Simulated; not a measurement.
Single-point calculation, with input and output: RuAs2

The run: single-point calculation of RuAs2 (Pnnm, 6 atoms in the cell). Method and program: DFT, PBE, plane waves, PAW, no spin polarisation.

The structure derives from an entry of the Crystallography Open Database.

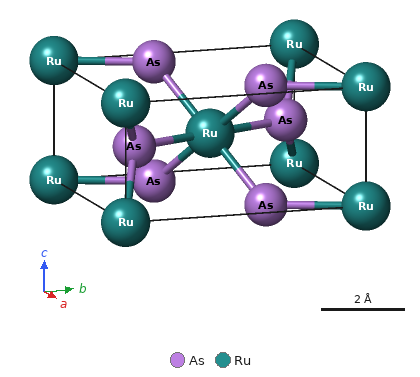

Figure 1. The structure (ball-and-stick view of the cell of the calculation, seen slightly off an axis). An atom can appear more than once, as a periodic image. Near neighbours in the periodic cell (some may lie outside the picture): As has 1 As at 2.49 Å and 3 Ru at 2.44 to 2.47 Å; Ru has 6 As at 2.44 to 2.47 Å.

The input:
```yaml
crystal:
  lattice:
    - [5.436525329903, 0.0, 0.0]
    - [0.0, 6.180345494921, 0.0]
    - [0.0, 0.0, 2.965255112425]
  atoms:
    - { symbol: As, position: [0.1697697665342, 0.3651977766527, 0.0] }
    - { symbol: As, position: [0.8302302334658, 0.6348022233473, 0.0] }
    - { symbol: As, position: [0.6697697665342, 0.1348022233473, 0.5] }
    - { symbol: As, position: [0.3302302334658, 0.8651977766527, 0.5] }
    - { symbol: Ru, position: [2.663282109952e-20, 4.675754104334e-20, 0.0] }
    - { symbol: Ru, position: [0.5, 0.5, 0.5] }
basis:
  ecutwfc: "400 eV"
  ecutrho_ratio: 4
kpoints:
  mp_grid: { grid: [4, 4, 8] }
hamiltonian:
  xc: pbe
scf:
  occupations: { method: fermi_dirac, width: 0.01 }
output:
  forces: true
  stress: true
  write_density: true
  write_potential: true
  elf: true
  volumetric_format: npy
```

Run on 4 threads of Arm Neoverse V1, 24 GiB of memory available, shared host.

Command:
```bash
dft run input.yaml --threads 4 --pin off --max-ram 8192MiB --backend cpu --events-out ev --progress --plain --runs-dir out
```

Log:
```
Warning: basis.ecutwfc = 400 eV is below the records' recommended 420 eV, and the density's cutoff is lower with it unless basis.ecutrho_ratio is high enough to keep the records' density cutoff: compare with a run at a higher cutoff
Warning: basis.ecutrho_ratio = 4 (ecutrho = 1600 eV) is below the records' recommended 1680 eV
Engine: dft, aarch64-unknown-linux-gnu
Pseudopotentials: kind: paw
Pseudopotential: As, paw, valence charge 15, recommended cutoff 420 eV (normal), As.paw
Pseudopotential: Ru, paw, valence charge 16, recommended cutoff 420 eV (normal), Ru.paw
Functional definition: PBE
  parameter kappa = 0.804
  parameter beta = 0.06672455060314922
  exchange = pbe_x(kappa = kappa, mu = beta*pi^2/3)
  correlation = pbe_c(beta = beta)
Crystal: 6 atoms, lattice volume = 99.631 Å³
Basis set: ecut = 400 eV, 1793 PW (Γ), exchange–correlation on 72×90×40 points (8 copies of the dense FFT grid, shifted against one another)
Bands: 56, of which v1, the nominal top of the filled ones, is band 46 counted from 1 (45 counted from 0)
Symmetry: 8 space group operations
Space group: Pnnm (ITA 58), of the structure as read, at distance tolerance 4.6e-5 Å
k-points: 45 of 128
Non-local potential: As, projectors of the file, l = 0: 2, l = 1: 2, l = 2: 3, l = 3: 1
Non-local potential: Ru, projectors of the file, l = 0: 3, l = 1: 2, l = 2: 2, l = 3: 1
PAW form: soft (Blöchl's): semilocal exchange-correlation on the pseudo side does not see the compensation charge
PAW one-centre angular grid: As, 590 points (default); XC on 64 Gauss nodes
PAW one-centre angular grid: Ru, 590 points (default); XC on 64 Gauss nodes
Initial density: superposition of atomic densities (neutral atoms: chi_scale 0, normalization atom), corrected by the library's trained network
Initial wavefunctions: pseudopotential atomic-orbital guess
Functional: x = pbe(κ = 0.804, μ = 0.2195149727645171), c = pbe(β = 0.06672455060314922)
SCF iter   1: F=—  HF=-31184.162899 eV  |F-HF|=—  |Δ(HF+E_count)|=         —  Δρ=3.17e-3  dr2=8.57e-3  ethr=1.77e-3  ⟨swp⟩=6.1  Hψ=8459  notcnv=0
preconditioner: auto → Resta (q_TF=auto, 2.692 Å⁻¹)  ε∞=7.5  [insulator: Δε(μ)=0.491 eV  Ē_g=8.768 eV  σ=0.010 eV  W_gap=1.00  n_scr=38 (ndim 8)  ℏωp=22.3 eV  f_vac=0.000  D(μ)=0.00/eV (n_scr^D=0)  ε∞_Penn≈7.5]
SCF iter   2: F=—  HF=-31184.164654 eV  |F-HF|=—  |Δ(HF+E_count)|=   1.75e-3  Δρ=1.58e-3  dr2=2.28e-3  ethr=9.32e-6  ⟨swp⟩=2.0  Hψ=4891  notcnv=0  defer=117
SCF iter   3: F=—  HF=-31184.164718 eV  |F-HF|=—  |Δ(HF+E_count)|=   6.38e-5  Δρ=2.50e-4  dr2=6.91e-5  ethr=2.47e-6  ⟨swp⟩=2.3  Hψ=3772  notcnv=0  defer=117
SCF iter   4: F=—  HF=-31184.164711 eV  |F-HF|=—  |Δ(HF+E_count)|=   7.08e-6  Δρ=7.58e-5  dr2=6.47e-6  ethr=7.52e-8  ⟨swp⟩=2.0  Hψ=4143  notcnv=0  defer=117
SCF iter   5: F=—  HF=-31184.164710 eV  |F-HF|=—  |Δ(HF+E_count)|=   1.16e-6  Δρ=3.71e-5  dr2=1.14e-6  ethr=7.03e-9  ⟨swp⟩=2.0  Hψ=4124  notcnv=0  defer=117
SCF iter   6: F=—  HF=-31184.164710 eV  |F-HF|=—  |Δ(HF+E_count)|=   2.52e-7  Δρ=1.06e-5  dr2=1.09e-7  ethr=1.24e-9  ⟨swp⟩=2.0  Hψ=4048  notcnv=0  defer=117
SCF iter   7: F=-31184.164710 eV  HF=-31184.164710 eV  |F-HF|=1.38e-9  |Δ(HF+E_count)|=   5.59e-8  Δρ=2.08e-6  dr2=4.03e-9  ethr=1.09e-10  ⟨swp⟩=11.1  Hψ=15295  notcnv=0
SCF 1 converged in 7 iterations: F = -31184.164710 eV  dr2 = 4.03e-9
  greatest PAW one-centre occupation: 0.999 electrons in one spin orbital (limit 2), on the As atom at site 3 (counted from 0), in its partial waves of l = 2
```

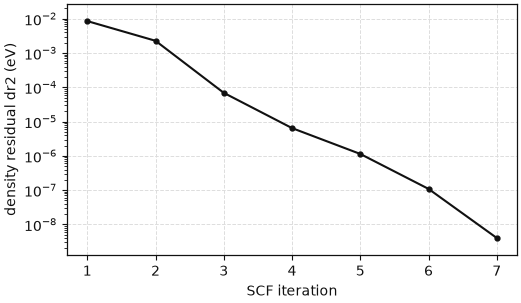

Figure 2. Convergence of the self-consistent field: density residual dr2 against the SCF iteration. The residual falls at every step.

```
SCF converged after 7 iterations
Free energy (F): -31184.164710 eV
Harris-Foulkes:  -31184.164710 eV  (|F-HF|=1.38e-9)
Internal energy: -31184.164710 eV  (E = F + TS)
E sigma→0 (E₀):  -31184.164710 eV
Fermi energy:    15.472700 eV
--- Per-component energies (eV) ---
  E_band       = -966.569090
  E_kinetic    = 1449.274718
  E_local      = -8874.148387  (includes V_loc(G=0)·N_el)
  E_nonlocal   = -1991.371709
  E_hartree    = 4385.816544
  E_xc         = -701.551153
  E_vxc        = -800.646832  (∫ρ·V_xc dr)
  E_paw        = -14266.393673  (= ΣΔE_a)
  E_vpaw       = 478.691280  (= ΣTr[D̂ρ^β])
  E_aug_tail   = -0.000268  (compensation charges beyond the density's cutoff)
  E_ewald      = -11185.790781
  E_smearing   = -0.000000  (= −TS)
  E_closure    = 0.000000  (closes the sum)
  Σ components = -31184.164710   (vs F -31184.164710, Δ=0.00e0)
--- Forces (eV/Å), atoms counted from 1 ---
  atom   1  As     0.00013458    -0.00088384     0.00000000
  atom   2  As    -0.00013458     0.00088384     0.00000000
  atom   3  As     0.00013458     0.00088384     0.00000000
  atom   4  As    -0.00013458    -0.00088384     0.00000000
  atom   5  Ru     0.00000000    -0.00000000     0.00000000
  atom   6  Ru    -0.00000000     0.00000000     0.00000000
  max |Σ_I F_I| component: 2.52e-29 eV/Å
--- Stress (GPa, compression-positive) ---
        5.273289       0.000000       0.000000
        0.000000       5.267218       0.000000
        0.000000       0.000000       5.277810
  P = ⅓ Tr σ = 5.2728 GPa (52.728 kbar)
--- Band table (eV; the first three rows and the last of 45) ---
  k-point 0: bands = ["-56.8764", "-56.8760", "-27.0221", "-27.0220", "-26.9154", "-26.9144", "-26.7575", "-26.7573", "-20.2098", "-20.2078", "-20.1656", "-20.1611", "-20.1513", "-20.1506", "-20.1353", "-20.1321", "-20.0899", "-20.0871", "-20.0822", "-20.0820", "-20.0735", "-20.0702", "-20.0681", "-20.0681", "-20.0425", "-20.0372", "-20.0150", "-20.0129", "1.3731", "3.2317", "4.8350", "5.2865", "9.1003", "9.9629", "10.8578", "11.7415", "11.7664", "12.4617", "12.6785", "13.3038", "13.5958", "13.5971", "14.1788", "14.7312", "14.8528", "14.9731", "17.4402", "17.9429", "19.0464", "19.1871", "19.5986", "21.5109", "21.6211", "22.0082", "22.2630", "23.9720"]
  k-point 1: bands = ["-56.8739", "-56.8735", "-27.0185", "-27.0184", "-26.9478", "-26.9468", "-26.7544", "-26.7542", "-20.2054", "-20.2035", "-20.1676", "-20.1634", "-20.1457", "-20.1450", "-20.1359", "-20.1331", "-20.0904", "-20.0882", "-20.0846", "-20.0843", "-20.0714", "-20.0702", "-20.0680", "-20.0664", "-20.0418", "-20.0369", "-20.0150", "-20.0131", "1.6174", "3.4365", "4.9926", "5.4133", "9.3599", "10.2572", "11.1145", "11.4247", "11.9622", "12.1819", "12.5691", "13.2962", "13.7967", "13.8247", "14.1389", "14.4841", "14.5843", "14.7366", "16.2988", "17.7340", "17.9892", "19.0547", "19.9565", "20.5781", "20.6001", "21.7316", "22.0920", "24.0713"]
  k-point 2: bands = ["-56.8677", "-56.8674", "-27.0254", "-27.0245", "-27.0098", "-27.0097", "-26.7469", "-26.7467", "-20.1949", "-20.1934", "-20.1721", "-20.1689", "-20.1374", "-20.1356", "-20.1322", "-20.1316", "-20.0915", "-20.0904", "-20.0900", "-20.0897", "-20.0703", "-20.0681", "-20.0660", "-20.0622", "-20.0402", "-20.0364", "-20.0148", "-20.0137", "2.3235", "3.9912", "5.4215", "5.7459", "10.0510", "10.8573", "11.0832", "11.4735", "11.5467", "11.7684", "12.6048", "12.7987", "13.2286", "13.9301", "14.0120", "14.3654", "14.4103", "14.4483", "15.7165", "16.2104", "17.8470", "18.2883", "18.4431", "20.0172", "20.7596", "21.2529", "22.1513", "23.4596"]
  k-point 44: bands = ["-56.8589", "-56.8589", "-27.1334", "-27.1334", "-26.9974", "-26.9974", "-26.7363", "-26.7363", "-20.1812", "-20.1812", "-20.1739", "-20.1739", "-20.1438", "-20.1438", "-20.1138", "-20.1138", "-20.0994", "-20.0994", "-20.0892", "-20.0892", "-20.0706", "-20.0706", "-20.0546", "-20.0546", "-20.0348", "-20.0348", "-20.0169", "-20.0169", "4.3909", "4.3909", "6.5337", "6.5337", "9.5196", "9.5196", "10.1286", "10.1286", "11.7303", "11.7303", "12.1176", "12.1176", "13.5248", "13.5248", "13.8294", "13.8294", "15.1558", "15.1558", "16.5342", "16.5342", "18.1793", "18.1793", "19.2288", "19.2288", "20.3722", "20.3722", "21.9777", "21.9777"]
```

File rho_z.tsv:
```
# z_ang	rho[e/angstrom^3]
# format = dft-planar-average/11
# lattice	5.436525330	0.000000000	0.000000000
# lattice	0.000000000	6.180345495	0.000000000
# lattice	0.000000000	0.000000000	2.965255112
# sites	6
# site	33	0.922957636	2.257048434	0.000000000
# site	33	4.513567694	3.923297061	0.000000000
# site	33	3.641220301	0.833124314	1.482627556
# site	33	1.795305029	5.347221181	1.482627556
# site	44	0.000000000	0.000000000	0.000000000
# site	44	2.718262665	3.090172747	1.482627556
0.000000	1.509799e0
0.148263	1.367579e0
0.296526	1.040485e0
0.444788	7.178196e-1
0.593051	5.131250e-1
0.741314	4.462206e-1
0.889577	5.131250e-1
1.037839	7.178196e-1
1.186102	1.040485e0
1.334365	1.367579e0
1.482628	1.509799e0
1.630890	1.367579e0
1.779153	1.040485e0
1.927416	7.178196e-1
2.075679	5.131250e-1
2.223941	4.462206e-1
2.372204	5.131250e-1
2.520467	7.178196e-1
2.668730	1.040485e0
2.816992	1.367579e0
```

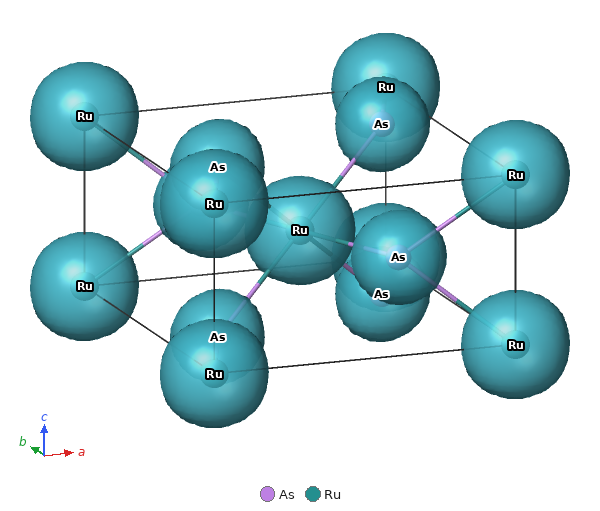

Figure 3. Isosurface of the valence charge density (pseudo) at 1 e/Å³ (cyan), seen slightly off an axis. Sticks mark near contacts. The outline is the cell set on symmetry axes. At this value the density breaks into separate islands; it holds about 70 % of the electrons treated as valence (semicore included). It is pinched off along the As–Ru (2.44 Å) and As–As (2.49 Å) contacts. On the grid the lowest density along these lines, outside the cores, is 0.57 e/Å³ (As–Ru, 2.44 Å) and 0.55 e/Å³ (As–As, 2.49 Å). The fields are those of the smooth PAW valence density.

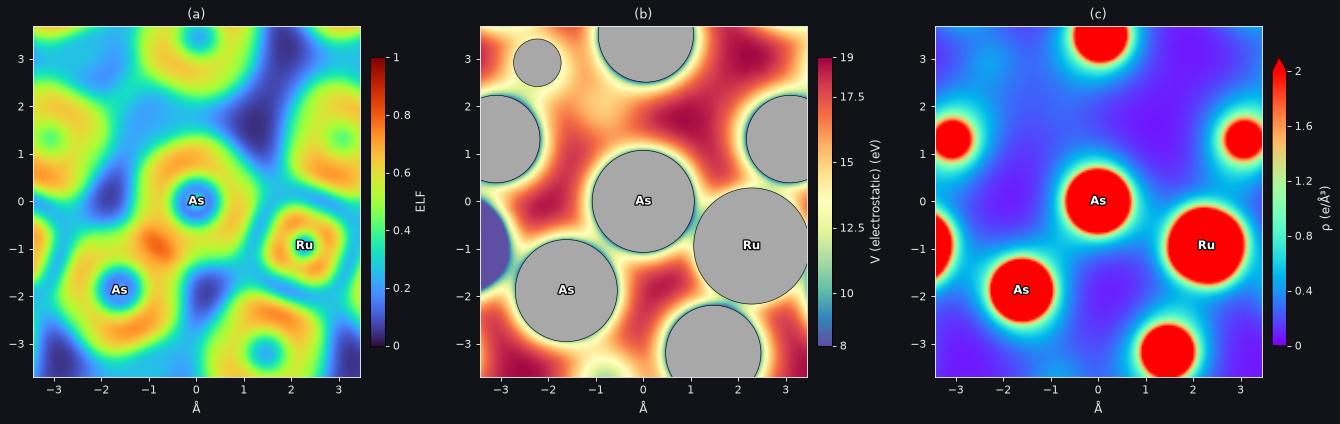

Figure 4. (a) electron localisation function; (b) electrostatic potential (local pseudopotential plus Hartree) felt by an electron; (c) valence electron density on the (111) plane of the conventional cell. Grey discs, where drawn, cover atomic cores. As–As (2.49 Å): ρ is about 0.55 e/Å³ halfway; the ELF peaks at about 0.80 between the atoms (a covalent bond). Away from the nuclei the density in this plane falls to 0.06 e/Å³ at its lowest. The strong features right at Ru lie inside the PAW spheres (semicore, d or f shells) and say nothing about bonding. Outside the cores the potential energy rises away from the atoms and is highest about 2.0 Å from the nearest atoms; outside the discs it spans about 11 eV, and its zero is arbitrary.

Summary:

| quantity | value |
| --- | --- |
| outcome | converged |
| space group (tolerance 0.01 Å) | Pnnm (58) |
| electrons treated | 92 |
| free energy | −31184.1647 eV |
| Fermi energy | 15.473 eV |
| gap on the k-point mesh | 0.50 eV |
| pressure | 5.27 GPa |
| largest force (length of the vector) | 0.001 eV/Å |
| wall time | 4.8 s (CPU time 18 s) |
| peak memory | 0.53 GiB |

Notes:

Settings chosen away from the usual ones: scf.occupations.method = "fermi_dirac", scf.occupations.width = 0.01, basis.ecutwfc = "400 eV". The program warns: the cutoff is below the recommended one.
